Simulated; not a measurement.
**H₄OPSb: a spread of methods and bases**

Aim: run H₄OPSb under a spread of inputs, and see what each costs and gives.

Program: an electronic-structure code, Gaussian basis. Level of theory: the settings change from run to run. These are calculated values, not measurements.

## 1. The molecule

The geometry comes from an earlier relaxation with PBE0-D4 in a triple-zeta def2 set; it is a stationary point, not always the lowest conformer. Sb takes a core potential in def2 sets; no spin-orbit term is included.

7 atoms, charge 0, spin multiplicity 1.

Atoms are counted from 1 here; the program's logs count them from 0.

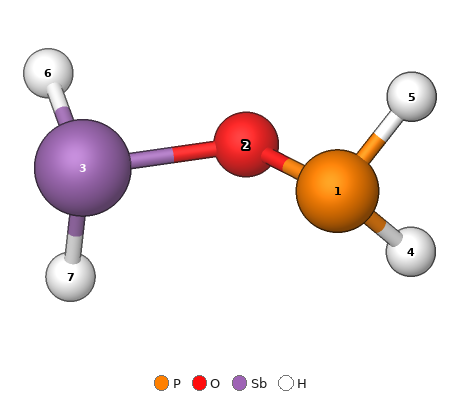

The structure; phosphorus orange, oxygen red, antimony purple, hydrogen white; atoms are numbered from 1 in the order of the file.

## 2. SVWN5/def2-SVP

This run has multiplicity 3, atoms shaken by 0.08 Å, density fitting with def2-universal-jkfit, high accuracy.

in.yaml reads:

```yaml
crystal:
  periodic: [false, false, false]
  atoms:
    - {symbol: P, position_ang: [-0.797975, 0.281244, -1.588753]}
    - {symbol: O, position_ang: [-0.408722, 0.282443, 0.326717]}
    - {symbol: Sb, position_ang: [1.676678, 0.217036, 0.621495]}
    - {symbol: H, position_ang: [-1.625121, -0.846334, -1.541018]}
    - {symbol: H, position_ang: [-1.986634, 1.239508, -1.189831]}
    - {symbol: H, position_ang: [1.158742, 0.388705, 2.343506]}
    - {symbol: H, position_ang: [1.883422, -1.472475, 0.911061]}
basis:
  gaussian: {orbitals: def2-SVP, fitting: {mean_field: def2-universal-jkfit}}
magnetization: {spin_polarized: true, initial_magnetization: 2}
hamiltonian: {xc: {name: SVWN5}}
accuracy: high
output: {forces: true}
```

The run is started by

```sh
> dft run in.yaml --threads 2 --pin off --events-out ev --progress --plain --max-ram 4352MiB
```

The program printed:

```text
Functional definition: SVWN5
  name "SVWN5"
  cite "Dirac, Proc. Camb. Phil. Soc. 26, 376 (1930) doi:10.1017/S0305004100016108"
  cite "Slater, Phys. Rev. 81, 385 (1951) doi:10.1103/PhysRev.81.385"
  cite "Vosko, Wilk & Nusair, Can. J. Phys. 58, 1200 (1980) doi:10.1139/p80-159"
  exchange = slater_x
  correlation = vwn5_c
495 factors; integrals over basis functions are off by at most 4.5e-1 eV
mean field evaluation 1: about -17860.1562 eV, gradient 4.4e1 eV
mean field evaluation 2: about -17675.5576 eV, gradient 1.3e2 eV
mean field evaluation 4: about -17858.4655 eV, gradient 3.5e1 eV
mean field evaluation 8: about -17869.9145 eV, gradient 8.0e-1 eV
mean field evaluation 16: about -17869.9173 eV, gradient 2.1e-3 eV
mean field evaluation 32: about -17868.3191 eV, gradient 3.3e0 eV
mean field -17869.91730323 eV, -656.7073482287 hartree, gradient 3.8e-8 eV, S^2 2.003316; 6 other end points of the search recorded, 0 dependent functions left out
the calculation of the forces begins
reference -17869.91730641 eV, -656.7073483455 hartree; 26, 24 occupied and 52, 54 virtual orbitals, 495 factors
Total energy: -17869.91730641 eV, -656.7073483455 hartree
Atom 0 at    -0.797975     0.281244    -1.588753 Å, force    -0.867211     1.979485     2.162965 eV/Å
Atom 1 at    -0.408722     0.282443     0.326717 Å, force    -0.058873     0.377110    -1.866815 eV/Å
Atom 2 at     1.676678     0.217036     0.621495 Å, force    -0.483333    -0.254888     1.341803 eV/Å
Atom 3 at    -1.625121    -0.846334    -1.541018 Å, force    -0.415625    -0.928508     0.052556 eV/Å
Atom 4 at    -1.986634     1.239508    -1.189831 Å, force     1.345691    -1.136249    -0.605510 eV/Å
Atom 5 at     1.158742     0.388705     2.343506 Å, force     0.280780     0.089009    -0.794324 eV/Å
Atom 6 at     1.883422    -1.472475     0.911061 Å, force     0.198572    -0.125959    -0.290676 eV/Å
Dipole moment:     0.098319    -0.107912    -0.171318 e Å
```

Run time: 2.5 s. Hardware: 2 threads of AMD EPYC 7B13, shared host.

Largest force 3.058 eV/Å, dipole 1.08 D, ⟨S²⟩ 2.003.

## 3. wB97X/def2-TZVP

Options: atoms shaken by 0.08 Å.

in.yaml reads:

```yaml
crystal:
  periodic: [false, false, false]
  atoms:
    - {symbol: P, position_ang: [-0.821289, 0.271418, -1.328508]}
    - {symbol: O, position_ang: [-0.308255, 0.282205, 0.209454]}
    - {symbol: Sb, position_ang: [1.623874, 0.301459, 0.663977]}
    - {symbol: H, position_ang: [-1.556252, -0.981355, -1.364415]}
    - {symbol: H, position_ang: [-1.945163, 1.190160, -1.060581]}
    - {symbol: H, position_ang: [1.176337, 0.438625, 2.231175]}
    - {symbol: H, position_ang: [1.780954, -1.242925, 0.871891]}
basis:
  gaussian: {orbitals: def2-TZVP}
hamiltonian: {xc: {name: wB97X}}
```

Launched as before.

The program printed:

```text
Functional definition: wB97X
  name "wB97X"
  cite "Chai & Head-Gordon, J. Chem. Phys. 128, 084106 (2008) doi:10.1063/1.2834918"
  cite "Becke, J. Chem. Phys. 107, 8554 (1997) doi:10.1063/1.475007"
  parameter omega = 0.3/bohr
  parameter cx = 0.157706
  parameter cx1 = 0.726479
  parameter cx2 = 1.04760
  parameter cx3 = -5.70635
  parameter cx4 = 13.2794
  parameter css1 = -4.33879
  parameter css2 = 18.2308
  parameter css3 = -31.7430
  parameter css4 = 17.2901
  parameter cos1 = 2.37031
  parameter cos2 = -11.3995
  parameter cos3 = 6.58405
  parameter cos4 = -3.78132
  # The coefficients of nought are those of the uniform gas.
  exchange = spin_sum(e_x_unif_sr(omega)*poly(b97_u_x, 1 - cx, cx1, cx2, cx3, cx4)) + cx*exact_x_sr(omega)
      + exact_x_lr(omega)
  correlation = spin_sum(e_c_pw_same_spin*poly(b97_u_same, 1, css1, css2, css3, css4))
      + integral(e_c_pw_opposite_spin*poly(b97_u_opposite, 1, cos1, cos2, cos3, cos4))
1033 factors; their error is unknown
237 factors; integrals over basis functions are off by at most 1.4e-5 eV
mean field evaluation 1: about -17935.7322 eV, gradient 4.8e1 eV
mean field evaluation 2: about -17931.4999 eV, gradient 7.0e1 eV
mean field evaluation 4: about -17939.7194 eV, gradient 1.3e0 eV
mean field evaluation 8: about -17939.8234 eV, gradient 9.0e-2 eV
mean field evaluation 16: about -17939.8234 eV, gradient 4.3e-5 eV
mean field -17939.82339187 eV, -659.2763496021 hartree, gradient 4.8e-5 eV, S^2 0.000000; 0 other end points of the search recorded, 0 dependent functions left out
reference -17939.82335556 eV, -659.2763482680 hartree; 25, 25 occupied and 117, 117 virtual orbitals, 1033 factors
Total energy: -17939.82335556 eV, -659.2763482680 hartree
```

Wall time 5.5 s (2 threads of AMD EPYC 7B13, shared host); peak memory 0.39 GiB.

## 4. revPBE/def2-mTZVP

Set apart from the defaults: a grid of angular degree 11, a point charge of 0.50 e beside it.

in.yaml reads:

```yaml
crystal:
  periodic: [false, false, false]
  atoms:
    - {symbol: P, position_ang: [-0.806748, 0.288563, -1.360578]}
    - {symbol: O, position_ang: [-0.314245, 0.132802, 0.195725]}
    - {symbol: Sb, position_ang: [1.617978, 0.272883, 0.628863]}
    - {symbol: H, position_ang: [-1.610782, -0.885068, -1.473371]}
    - {symbol: H, position_ang: [-1.952148, 1.113619, -1.156248]}
    - {symbol: H, position_ang: [1.281387, 0.428211, 2.299788]}
    - {symbol: H, position_ang: [1.845757, -1.419010, 0.820124]}
basis:
  gaussian: {orbitals: def2-mTZVP, final_grid: {core_spheres: 5, valence_spheres: 4, degree: 11}, point_charges: [{charge: 0.50, position_ang: [6.079, 0.317, -0.550]}]}
hamiltonian: {xc: {name: revPBE}}
```

The command is unchanged.

The program printed:

```text
Functional definition: revPBE
  name "revPBE"
  cite "Zhang & Yang, Phys. Rev. Lett. 80, 890 (1998) doi:10.1103/PhysRevLett.80.890"
  cite "Perdew, Burke & Ernzerhof, Phys. Rev. Lett. 77, 3865 (1996) doi:10.1103/PhysRevLett.77.3865"
  parameter kappa = 1.245
  parameter beta = 0.06672455060314922
  exchange = pbe_x(kappa = kappa, mu = beta*pi^2/3)
  correlation = pbe_c(beta = beta)
921 factors; their error is unknown
mean field evaluation 1: about -17931.2860 eV, gradient 6.0e1 eV
mean field evaluation 2: about -17823.4154 eV, gradient 1.9e2 eV
mean field evaluation 4: about -17936.9601 eV, gradient 1.4e1 eV
mean field evaluation 8: about -17937.6799 eV, gradient 7.7e-2 eV
mean field evaluation 16: about -17937.6320 eV, gradient 1.3e-3 eV
mean field -17937.63195978 eV, -659.1958159583 hartree, gradient 2.2e-5 eV, S^2 0.000000; 0 other end points of the search recorded, 0 dependent functions left out
reference -17937.63201218 eV, -659.1958178838 hartree; 25, 25 occupied and 69, 69 virtual orbitals, 921 factors
Total energy: -17937.63201218 eV, -659.1958178838 hartree
```

It took 0.5 s on 2 threads of AMD EPYC 7B13, shared host.

## 5. BCCD(T)/def2-mTZVPP

Set apart from the defaults: unrestricted orbitals, correlated electrons set to all, the search for lower states set to off.

Changes to in.yaml since step 4:

```diff
@@ -11,3 +11,6 @@
 basis:
-  gaussian: {orbitals: def2-mTZVP, final_grid: {core_spheres: 5, valence_spheres: 4, degree: 11}, point_charges: [{charge: 0.50, position_ang: [6.079, 0.317, -0.550]}]}
-hamiltonian: {xc: {name: revPBE}}
+  gaussian: {orbitals: def2-mTZVPP}
+magnetization: {spin_polarized: true, initial_magnetization: 0}
+hamiltonian: {xc: {name: HF}}
+correlation: {method: bccd_t, electrons: all}
+scf: {lower_state_search: off}
```

The command is unchanged.

The program printed:

```text
Functional definition: HF
  name "HF"
  cite "Fock, Z. Phys. 61, 126 (1930) doi:10.1007/BF01340294"
  parent pbe
  exchange = exact_x
  correlation = 0
these checks for a lower state are left out or cut short: stability, starts, cluster_reference, orbital_swaps, neighbouring_geometries, increment
1072 factors; integrals over basis functions are off by at most 9.4e-4 eV
mean field evaluation 1: about -17880.7444 eV, gradient 2.5e1 eV
mean field evaluation 2: about -17880.7467 eV, gradient 2.5e1 eV
mean field evaluation 4: about -17883.4249 eV, gradient 2.1e0 eV
mean field evaluation 8: about -17883.4676 eV, gradient 2.7e-4 eV
mean field -17883.46755819 eV, -657.2053109138 hartree, gradient 1.9e-6 eV, S^2 0.000000; 0 other end points of the search recorded, 0 dependent functions left out
reference -17883.46755819 eV, -657.2053109138 hartree; 25, 25 occupied and 82, 82 virtual orbitals, 1072 factors
second order -16.03495211 eV of doubles, -0.00000000 eV of singles
cycle   1  -16.32288922 eV  change   -2.9e-1 eV  update   1.1e-1
cycle   2  -16.79086520 eV  change   -4.7e-1 eV  update   4.1e-2
cycle   3  -16.93055820 eV  change   -1.4e-1 eV  update   2.4e-2
cycle   4  -16.92173713 eV  change    8.8e-3 eV  update   6.6e-3
cycle   5  -16.91721641 eV  change    4.5e-3 eV  update   2.6e-3
cycle   6  -16.91703918 eV  change    1.8e-4 eV  update   9.4e-4
cycle   7  -16.91675298 eV  change    2.9e-4 eV  update   4.3e-4
cycle   8  -16.91672123 eV  change    3.2e-5 eV  update   1.7e-4
cycle   9  -16.91680922 eV  change   -8.8e-5 eV  update   7.1e-5
cycle  10  -16.91679793 eV  change    1.1e-5 eV  update   2.5e-5
perturbative correction -0.62429111 eV, -0.0229422751 hartree
Total energy: -17901.00864722 eV, -657.8499340460 hartree
Checks for a lower state left out: stability, starts, cluster_reference, orbital_swaps, neighbouring_geometries, increment
```

Wall time 2.2 min (2 threads of AMD EPYC 7B13, shared host); peak memory 2.6 GiB.

⟨S²⟩ 0.000.

## 6. r2SCAN50/def2-mTZVP

Options: D3(BJ) with three-body dispersion.

Changes to in.yaml since step 5:

```diff
@@ -11,6 +11,4 @@
 basis:
-  gaussian: {orbitals: def2-mTZVPP}
-magnetization: {spin_polarized: true, initial_magnetization: 0}
-hamiltonian: {xc: {name: HF}}
-correlation: {method: bccd_t, electrons: all}
-scf: {lower_state_search: off}
+  gaussian: {orbitals: def2-mTZVP}
+hamiltonian: {xc: {name: r2SCAN50}, dispersion: d3bjatm}
+output: {forces: true}
```

The command is unchanged.

The program printed:

```text
Functional definition: r2SCAN50
  name "r2SCAN50"
  cite "Bursch, Neugebauer, Ehlert & Grimme, J. Chem. Phys. 156, 134105 (2022) doi:10.1063/5.0086040"
  cite "Furness, Kaplan, Ning, Perdew & Sun, J. Phys. Chem. Lett. 11, 8208 (2020) doi:10.1021/acs.jpclett.0c02405"
  cite "Furness, Kaplan, Ning, Perdew & Sun, J. Phys. Chem. Lett. 11, 9248 (2020) doi:10.1021/acs.jpclett.0c03077"
  parent r2scan
  parameter a = 0.5
  parameter k0 = 0.174
  parameter k1 = 0.065
  parameter a1 = 4.9479
  exchange = (1 - a)*r2scan_x(k0 = k0, k1 = k1, a1 = a1) + a*exact_x
  correlation = r2scan_c
943 factors; integrals over basis functions are off by at most 9.4e-4 eV
mean field evaluation 1: about -17933.7097 eV, gradient 4.3e1 eV
mean field evaluation 2: about -17928.6599 eV, gradient 6.7e1 eV
mean field evaluation 4: about -17936.9164 eV, gradient 7.4e-1 eV
mean field evaluation 8: about -17936.9849 eV, gradient 4.7e-2 eV
mean field evaluation 16: about -17936.9849 eV, gradient 4.0e-5 eV
mean field -17936.98491927 eV, -659.1720376581 hartree, gradient 4.0e-5 eV, S^2 0.000000; 0 other end points of the search recorded, 0 dependent functions left out
the calculation of the forces begins
reference -17936.98492732 eV, -659.1720379538 hartree; 25, 25 occupied and 69, 69 virtual orbitals, 943 factors
Total energy: -17937.04191468 eV, -659.1741322009 hartree
Atom 0 at    -0.806748     0.288563    -1.360578 Å, force    -0.389634    -0.099712     0.232582 eV/Å
Atom 1 at    -0.314245     0.132802     0.195725 Å, force     0.181172     0.039450    -0.201691 eV/Å
Atom 2 at     1.617978     0.272883     0.628863 Å, force    -0.198785    -0.173200     0.197123 eV/Å
Atom 3 at    -1.610782    -0.885068    -1.473371 Å, force     0.173871     0.167122     0.005948 eV/Å
Atom 4 at    -1.952148     1.113619    -1.156248 Å, force     0.220565    -0.093384    -0.039095 eV/Å
Atom 5 at     1.281387     0.428211     2.299788 Å, force     0.038247    -0.010399    -0.167833 eV/Å
Atom 6 at     1.845757    -1.419010     0.820124 Å, force    -0.025437     0.170122    -0.027034 eV/Å
Dipole moment:     0.262437     0.036416     0.065940 e Å
```

It took 2.9 s on 2 threads of AMD EPYC 7B13, shared host.

Largest force 0.465 eV/Å, dipole 1.31 D.

## 7. wB97X/def2-TZVPD

Set apart from the defaults: charge -1, multiplicity 2, relativity set to scalar.

Changes to in.yaml since step 6:

```diff
@@ -11,4 +11,5 @@
 basis:
-  gaussian: {orbitals: def2-mTZVP}
-hamiltonian: {xc: {name: r2SCAN50}, dispersion: d3bjatm}
-output: {forces: true}
+  gaussian: {orbitals: def2-TZVPD}
+total_charge: -1
+magnetization: {spin_polarized: true, initial_magnetization: 1}
+hamiltonian: {xc: {name: wB97X}, pseudopotentials: {relativity: scalar}}
```

Same command.

The program printed:

```text
Functional definition: wB97X
  name "wB97X"
  cite "Chai & Head-Gordon, J. Chem. Phys. 128, 084106 (2008) doi:10.1063/1.2834918"
  cite "Becke, J. Chem. Phys. 107, 8554 (1997) doi:10.1063/1.475007"
  parameter omega = 0.3/bohr
  parameter cx = 0.157706
  parameter cx1 = 0.726479
  parameter cx2 = 1.04760
  parameter cx3 = -5.70635
  parameter cx4 = 13.2794
  parameter css1 = -4.33879
  parameter css2 = 18.2308
  parameter css3 = -31.7430
  parameter css4 = 17.2901
  parameter cos1 = 2.37031
  parameter cos2 = -11.3995
  parameter cos3 = 6.58405
  parameter cos4 = -3.78132
  # The coefficients of nought are those of the uniform gas.
  exchange = spin_sum(e_x_unif_sr(omega)*poly(b97_u_x, 1 - cx, cx1, cx2, cx3, cx4)) + cx*exact_x_sr(omega)
      + exact_x_lr(omega)
  correlation = spin_sum(e_c_pw_same_spin*poly(b97_u_same, 1, css1, css2, css3, css4))
      + integral(e_c_pw_opposite_spin*poly(b97_u_opposite, 1, cos1, cos2, cos3, cos4))
1126 factors; their error is unknown
372 factors; integrals over basis functions are off by at most 1.2e-5 eV
mean field evaluation 1: about -17960.0488 eV, gradient 1.5e1 eV
mean field evaluation 2: about -17960.7245 eV, gradient 1.2e1 eV
mean field evaluation 4: about -17961.1631 eV, gradient 1.4e0 eV
mean field evaluation 8: about -17961.1793 eV, gradient 1.1e-1 eV
mean field evaluation 16: about -17961.2913 eV, gradient 1.5e-3 eV
mean field evaluation 32: about -17961.1891 eV, gradient 1.4e0 eV
mean field -17961.29127376 eV, -660.0652797102 hartree, gradient 5.5e-5 eV, S^2 0.754915; 4 other end points of the search recorded, 0 dependent functions left out
reference -17961.29125053 eV, -660.0652788566 hartree; 26, 25 occupied and 149, 150 virtual orbitals, 1126 factors
Total energy: -17961.29125053 eV, -660.0652788566 hartree
Relativity: scalar
```

Run time: 18 s. Hardware: 2 threads of AMD EPYC 7B13, shared host; peak memory 0.71 GiB.

⟨S²⟩ 0.755.

## 8. B2PLYP/def2-mTZVPP

Set apart from the defaults: atoms shaken by 0.15 Å, finite nuclei, relativity set to scalar.

in.yaml reads:

```yaml
crystal:
  periodic: [false, false, false]
  atoms:
    - {symbol: P, position_ang: [-0.830775, 0.375988, -1.407417]}
    - {symbol: O, position_ang: [-0.678832, 0.002051, 0.241564]}
    - {symbol: Sb, position_ang: [1.615801, 0.329829, 0.696002]}
    - {symbol: H, position_ang: [-1.691571, -1.008103, -1.551263]}
    - {symbol: H, position_ang: [-2.117861, 1.180608, -1.075339]}
    - {symbol: H, position_ang: [1.205995, 0.208250, 2.372774]}
    - {symbol: H, position_ang: [1.876798, -1.579821, 0.821815]}
basis:
  gaussian: {orbitals: def2-mTZVPP, nuclear_model: gaussian}
hamiltonian: {xc: {name: B2PLYP}, pseudopotentials: {relativity: scalar}}
```

The command is unchanged.

The program printed:

```text
Functional definition: B2PLYP
  name "B2PLYP"
  cite "Grimme, J. Chem. Phys. 124, 034108 (2006) doi:10.1063/1.2148954"
  cite "Becke, Phys. Rev. A 38, 3098 (1988) doi:10.1103/PhysRevA.38.3098"
  cite "Lee, Yang & Parr, Phys. Rev. B 37, 785 (1988) doi:10.1103/PhysRevB.37.785"
  parameter a = 0.53
  parameter c = 0.27
  exchange = (1 - a)*b88_x + a*exact_x
  correlation = (1 - c)*lyp_c + c*(mp2_os + mp2_ss)
1072 factors; integrals over basis functions are off by at most 1.1e-3 eV
mean field evaluation 1: about -17935.6698 eV, gradient 5.3e1 eV
mean field evaluation 2: about -17935.6912 eV, gradient 5.3e1 eV
mean field evaluation 4: about -17941.1772 eV, gradient 5.3e0 eV
mean field evaluation 8: about -17941.2975 eV, gradient 7.3e-1 eV
mean field evaluation 16: about -17941.2992 eV, gradient 4.4e-4 eV
mean field -17941.29923943 eV, -659.3305859998 hartree, gradient 6.5e-6 eV, S^2 0.000000; 0 other end points of the search recorded, 0 dependent functions left out
10 core orbitals not correlated: weight in the atoms' cores, before any rotation towards them, 1.000 or more for the frozen orbitals, at most 0.000 for the correlated occupied ones
reference -17941.29940454 eV, -659.3305920673 hartree; 15, 15 occupied and 82, 82 virtual orbitals, 1072 factors
second order -18.22699781 eV of doubles, -0.00000000 eV of singles
Total energy: -17946.22069395 eV, -659.5114461173 hartree
Relativity: scalar
```

It took 2.4 s on 2 threads of AMD EPYC 7B13, shared host.

## 9. RPA/def2-mTZVP

Options: atoms shaken by 0.03 Å, a grid of angular degree 47, high accuracy.

in.yaml reads:

```yaml
crystal:
  periodic: [false, false, false]
  atoms:
    - {symbol: P, position_ang: [-0.825846, 0.324172, -1.361600]}
    - {symbol: O, position_ang: [-0.369244, 0.139664, 0.156981]}
    - {symbol: Sb, position_ang: [1.575103, 0.300548, 0.571401]}
    - {symbol: H, position_ang: [-1.603217, -0.900126, -1.487696]}
    - {symbol: H, position_ang: [-2.012593, 1.148116, -1.164768]}
    - {symbol: H, position_ang: [1.237779, 0.449787, 2.283260]}
    - {symbol: H, position_ang: [1.886706, -1.374572, 0.774760]}
basis:
  gaussian: {orbitals: def2-mTZVP, final_grid: {core_spheres: 20, valence_spheres: 16, degree: 47}}
hamiltonian: {xc: {name: HF}}
correlation: {method: rpa}
accuracy: high
```

The command is unchanged.

The program printed:

```text
Functional definition: HF
  name "HF"
  cite "Fock, Z. Phys. 61, 126 (1930) doi:10.1007/BF01340294"
  parent pbe
  exchange = exact_x
  correlation = 0
1986 factors; integrals over basis functions are off by at most 3.8e-9 eV
mean field evaluation 1: about -17880.1847 eV, gradient 3.5e1 eV
mean field evaluation 2: about -17880.3056 eV, gradient 3.6e1 eV
mean field evaluation 4: about -17883.0085 eV, gradient 3.2e0 eV
mean field evaluation 8: about -17883.0611 eV, gradient 1.8e-1 eV
mean field evaluation 16: about -17883.0614 eV, gradient 1.5e-8 eV
mean field -17883.06140761 eV, -657.1903851554 hartree, gradient 1.5e-8 eV, S^2 0.000000; 0 other end points of the search recorded, 0 dependent functions left out
10 core orbitals not correlated: weight in the atoms' cores, before any rotation towards them, 1.000 or more for the frozen orbitals, at most 0.000 for the correlated occupied ones
reference -17883.06140761 eV, -657.1903851554 hartree; 15, 15 occupied and 69, 69 virtual orbitals, 1986 factors
Total energy: -17897.19262536 eV, -657.7096978291 hartree
```

Wall time 3.8 s (2 threads of AMD EPYC 7B13, shared host); peak memory 0.41 GiB.

## 10. All runs side by side

```csv
level,charge,multiplicity,geometry,functions,energy (eV),time
SVWN5/def2-SVP,0,3,shaken,78,-17869.917,2.5 s
wB97X/def2-TZVP,0,1,shaken,142,-17939.823,5.5 s
revPBE/def2-mTZVP,0,1,"relaxed, point charge",94,-17937.632,0.5 s
BCCD(T)/def2-mTZVPP,0,1,relaxed,107,-17901.009,2.2 min
r2SCAN50/def2-mTZVP,0,1,relaxed,94,-17937.042,2.9 s
wB97X/def2-TZVPD,-1,2,relaxed,175,-17961.291,18 s
B2PLYP/def2-mTZVPP,0,1,shaken,107,-17946.221,2.4 s
RPA/def2-mTZVP,0,1,shaken,94,-17897.193,3.8 s
```

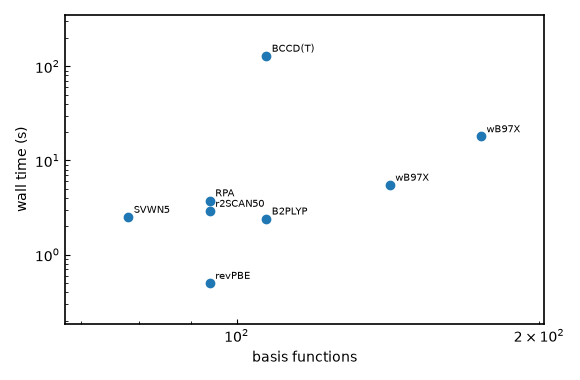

Wall time against the number of basis functions (shared host).

## 11. Results

```
                                         quantity                         value
                                             runs                             8
                                         quickest      revPBE/def2-mTZVP, 0.5 s
                                          slowest  BCCD(T)/def2-mTZVPP, 2.2 min
spread of total energies, same state and geometry                       36.0 eV
```

In words: BCCD(T)/def2-mTZVPP took 258 times as long as revPBE/def2-mTZVP. The jobs differ in tasks and options as well as level. Total energies at one charge and spin differ by 36 eV between levels, so only differences within one level mean anything. At the PBE0-D4/def2-TZVP geometry and in the same state, runs without warnings or point charges leave forces up to 0.46 eV/Å (r2SCAN50/def2-mTZVP).
